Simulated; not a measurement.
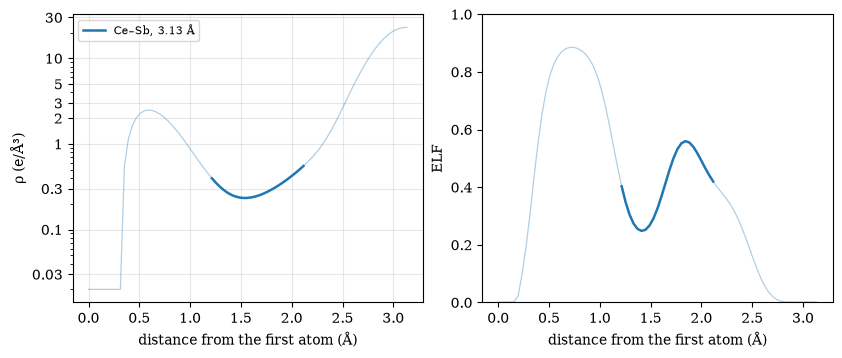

Figure. CeSb. Valence charge density (pseudo) and ELF along straight lines between neighbouring atoms. Thin, pale parts lie inside the atomic spheres.

Space group Fm-3m; computed pressure about 5 GPa in this cell; the SCF solution may not be the lowest one; no Hubbard U on the f states and no spin–orbit coupling; spin-polarised.

All numbers below come from Kohn-Sham DFT of a periodic cell, revPBE, built-in PAW.

Core electrons are frozen (PAW), and the valence fields are smoothed inside the atomic spheres.

### What can be read from the curves?

Ce–Sb (3.13 Å): ρ at the midpoint is about 0.23 e/Å³; the ELF peaks at about 0.55 in the valence shell of Sb, 1.3 Å from its nucleus, and drops to about 0.25 between the two atoms; no localised pair shows between them.

The revPBE single point behind this (2 atoms in its input) took 2.5 s (wall time) on 2 threads of Intel Xeon Platinum 8581C (Emerald Rapids), with a peak memory of 0.47 GiB. The host was shared with other jobs. The program was a development build.
